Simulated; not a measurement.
# C_i (8-fold void) (0) in a 54-atom cell of CaC2 (C2/m), part 2 of 2

Aim: the structure, spin and electronic states of C_i (8-fold void) in CaC2 (C2/m) with charge 0. The model is a cell of 54 host atoms with 1 C put in.

Plane-wave PAW DFT, PBEsol; relaxation and single points of a defect supercell.

So far. Step 2 (Relaxing the atoms, PBEsol): Among the atoms that came to bonding distance: C3–C55 1.72 Å (from 2.31); C10–C55 1.69 Å (from 2.30); C33–C55 1.72 Å (from 2.31).

## Step 3: Single point

Level of this step: plane-wave PAW DFT, PBEsol; single point of a neutral defect supercell on the structure relaxed with PBEsol.

This run also reports how far each state near the gap is spread.

File q0.point/input.yaml:

```yaml
crystal:
  checkpoint: "../q0.relax.run"
  host: checkpoint
basis:
  ecutwfc: 420
  xc_grid: 2
hamiltonian:
  xc: pbesol
kpoints:
  mp_grid: { grid: [1, 1, 1], shift: [0.25, 0.25, 0.25] }
scf:
  occupations: { method: fixed }
  max_iter: 80
output:
  forces: true
  eigenvalues: true
  charged_corrections:
    epsilon: [[4.32, 0.0, -0.05], [0.0, 3.7, 0.0], [-0.05, 0.0, 4.23]]
    static_epsilon: [[8.89, 0.0, 0.78], [0.0, 9.15, 0.0], [0.78, 0.0, 9.66]]
    defect_position: [0.194618, 0.861285, 0.385012]
  eigenstates: { localisation: true }
  populations: true
  band_densities: [{ bands: [v1, v1] }, { bands: [c1, c1] }]
  write_density: true
  write_potential: true
  volumetric_format: npy
checkpoint:
  read: "../q0.relax.run"
  write: "../q0.point.run"
  compress: false
  write_wavefunctions: false
  write_every: 100000
```

Started as:

```
dft run input.yaml --threads 2 --pin off --max-ram 3768MiB --backend cpu --events-out ev --progress --plain --runs-dir out
```

Numbers of over 12 decimals in the logs are rounded to 6 here.

What it wrote:

```text
[...]
crystal.checkpoint: the structure is that of <dir>, a `relax` run, at its step 15: its result, under pbesol at a charge of 0 e; 55 atoms read, 0 with a starting moment; crystal.structure_sha256 for this input is
[...]
Crystal: 55 atoms, lattice volume = 844.891 Å³
Basis set: ecut = 420 eV, 16489 PW (Γ), exchange–correlation on 162×162×100 points (8 copies of the dense FFT grid, shifted against one another)
Bands: 219, of which v1, the nominal top of the filled ones, is band 164 counted from 1 (163 counted from 0)
Symmetry: 1 space group operations
[...]
k-points: 1
[...]
SCF iter   1: F=—  HF=-41406.656825 eV  |F-HF|=—  |Δ(HF+E_count)|=         —  Δρ=8.85e-7  dr2=5.84e-9  ethr=5.62e-12  ⟨swp⟩=3.0  Hψ=525  notcnv=0
[...]
SCF iter   2: F=-41406.656825 eV  HF=-41406.656825 eV  |F-HF|=1.12e-9  |Δ(HF+E_count)|=   1.75e-9  Δρ=5.27e-7  dr2=2.24e-9  ethr=1.78e-12  ⟨swp⟩=7.0  Hψ=982  notcnv=0
SCF 1 converged in 2 iterations: F = -41406.656825 eV  dr2 = 2.24e-9
[...]
SCF converged after 2 iterations
Free energy (F): -41406.656825 eV
[...]
Internal energy: -41406.656825 eV  (E = F + TS)
E sigma→0 (E₀):  -41406.656825 eV
Fermi energy:    6.050039 eV
[...]
--- Forces (eV/Å), atoms counted from 1 ---
  atom   1  Ca     0.00187224    -0.00240342     0.00003090
  atom   2  Ca    -0.00517091     0.00358308    -0.00653785
  atom   3  C      0.00154735    -0.00177350     0.00081923
  [... 6 atoms left out ...]
  atom  10  C      0.00308037    -0.00181971    -0.00031870
  [... 3 atoms left out ...]
  atom  14  Ca     0.00234894    -0.00155372     0.00335018
  [... 1 atom left out ...]
  atom  16  C      0.00151677     0.00075952     0.00536918
  atom  17  C      0.00201959     0.00029828    -0.00078240
  [... 14 atoms left out ...]
  atom  32  Ca    -0.00542703    -0.00385597    -0.00465154
  atom  33  C      0.00014230     0.00243648    -0.00070340
  [... 18 atoms left out ...]
  atom  52  C      0.00000620     0.00214753    -0.00366749
  [... 2 atoms left out ...]
  atom  55  C     -0.00354143    -0.00001418     0.00160083
  max |Σ_I F_I| component: 1.15e-5 eV/Å
--- Band table (eV) ---
[...]
--- Löwdin populations: 55 sites ---
  site symbol       q [e]
     0     Ca      8.3821
     1     Ca      8.3676
     2      C      4.5167
  [... 6 atoms left out ...]
     9      C      4.5211
  [... 3 atoms left out ...]
    13     Ca      8.3775
  [... 1 atom left out ...]
    15      C      4.6574
    16      C      4.7063
  [... 14 atoms left out ...]
    31     Ca      8.3677
    32      C      4.5166
  [... 18 atoms left out ...]
    51      C      4.5209
  [... 2 atoms left out ...]
    54      C      4.4444
  spilling = 0.013802 (of n_electrons = 328.000000)
--- Band densities, each state counted as filled ---
  window                                       electrons  max residual (eV)  cut levels
  bands: [v1, v1]                               2.000000             2.9e-9           0
  bands: [c1, c1]                               2.000000             1.1e-5           0
```

It took 15 s on 2 threads of Arm Neoverse V2, shared host; peak memory 1.2 GiB; 29 s of CPU time.

States next to the filling edge at the first k-point, on the run's own zero (eigenstates.tsv). The participation number counts the atoms that a state is spread over, of 55; bands count from 0.

```csv
spin,band,energy (eV),occupation,participation,largest share on,share
both,158,4.421,2.00,20.3,C48,0.10
both,159,4.513,2.00,16.9,C6,0.11
both,160,4.547,2.00,27.6,C11,0.06
both,161,4.662,2.00,10.7,C18,0.21
both,162,5.212,2.00,9.4,C55,0.22
both,163,6.050,2.00,6.2,C55,0.36
both,164,7.124,0.00,49.5,C17,0.03
both,165,7.283,0.00,46.0,C45,0.03
both,166,7.624,0.00,48.6,C17,0.03
both,167,7.701,0.00,44.9,C3,0.04
both,168,7.831,0.00,47.3,C17,0.04
```

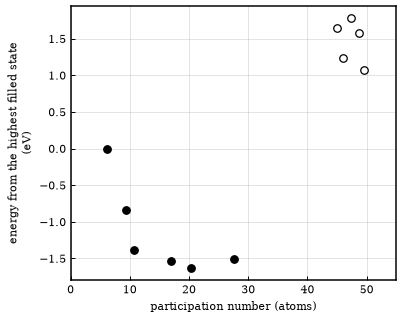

States next to the filling edge at the first k-point: energy against spread. Filled marks are occupied, open marks empty.

Under PBEsol at one point at (¼, ¼, ¼), the highest filled state is spread over 6 of 55 atoms, and the lowest empty one, 1.07 eV above it, is spread over 50 of 55 atoms.

Löwdin populations of the atoms near the centre, and their excess over far atoms of the same element, which can also hold differences between inequivalent host sites (the log counts sites from 0):

```csv
atom,distance from the centre (Å),electrons,excess
C55,0.52,4.444,-0.248
C10,1.95,4.521,-0.171
C52,1.96,4.521,-0.171
C33,1.99,4.517,-0.175
C3,1.99,4.517,-0.175
Ca32,2.26,8.368,-0.016
Ca2,2.27,8.368,-0.016
C16,2.55,4.657,-0.035
```

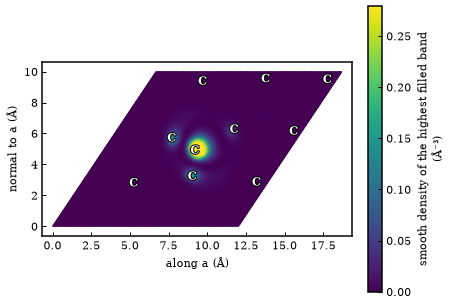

Smooth density of the highest filled band in the ab plane at fractional z = 0.385, through the centre, with atoms of C within 0.45 Å of it.

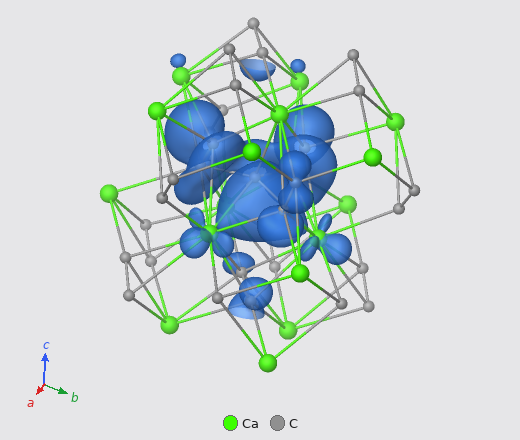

Surface of smooth density of the highest filled band = 0.011 Å⁻³, which holds about 70 % of the integral of its size. Atoms within 5.5 Å of the centre are drawn.

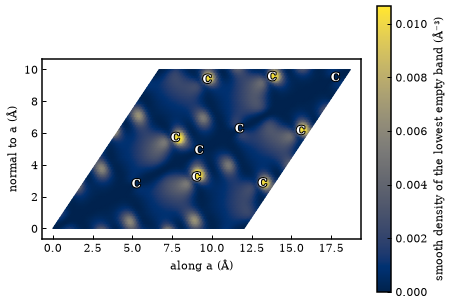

Smooth density of the lowest empty band in the ab plane at fractional z = 0.385, through the centre, with atoms of C within 0.45 Å of it.

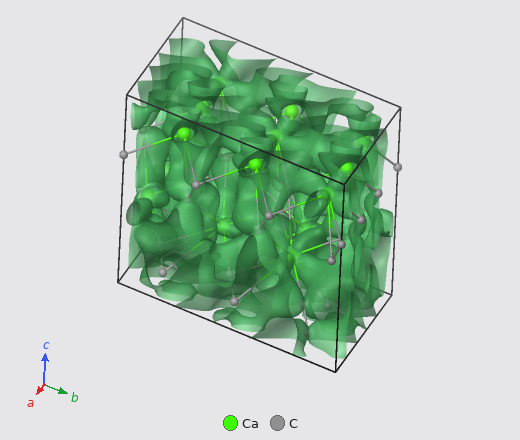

Surface of smooth density of the lowest empty band = 0.0029 Å⁻³, which holds about 70 % of the integral of its size.

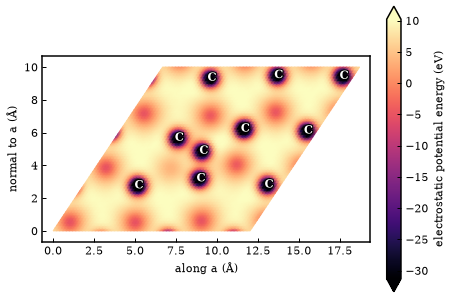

Electrostatic potential energy in the ab plane at fractional z = 0.385, through the centre, with atoms of C within 0.45 Å of it. With pseudopotentials it is smooth inside the atoms' cores, unlike the true potential.

## Step 4: Outcome

| Quantity | Value |
| --- | --- |
| charge | 0 |
| total moment | none, the run has no spin polarisation |
| energy gained in the first finished relaxation of this state as set up | 4.17 eV, from the start as set up |
| largest displacement from the places given at the start | 0.52 Å |
| neighbours of C55 | C 1.69, C 1.69, C 1.72, C 1.72, Ca 2.63, Ca 2.64, Ca 2.68 Å |
| highest filled state at the first k-point | spread over 6 of 55 atoms |
| lowest empty state at the first k-point | 1.07 eV above it, spread over 50 of 55 atoms |

What this shows: At charge 0 the cell relaxes by 4.17 eV from its start (a figure that depends in part on that start) in its first finished relaxation; after the last one (PBEsol) atoms stand up to 0.52 Å from the places given at the start; at the first k-point the highest filled state is spread over 6 of 55 atoms and the lowest empty one lies 1.07 eV above it. place-levels (PBEsol) holds charge 0 at 0 μB, and puts (+1/0) at 1.74 eV (no change of the lowest state) and (0/−1) at 1.54 eV (no change of the lowest state) above the valence top, with a gap of 2.05 eV. The energy fell by 4.168 eV from the randomly displaced start; against the sites as typed, C55 ends farthest off, by 0.52 Å, once the mean shift is taken out. What this leaves open: one k-point off the zone centre stands for the whole zone; the images are only 7.3 Å apart; PBEsol makes the gap too small and tends to spread out bound carriers.

[Logs are printed without paths, hosts, clocks, repeated set-up lines and the standing remarks that a program may print on its own settings, such as how far it seeks lower states.]

[Hosts, paths, dates, database ids (printed as entryN), source tags and the programs' standing remarks are cut or masked in the printed files.]

[A defect's name tells the site on which it was built; relaxed atoms can leave that site.]

[For some hosts the program warned that the k-mesh of the response run may be too coarse for force constants and the static dielectric constant; such warnings are not shown here.]
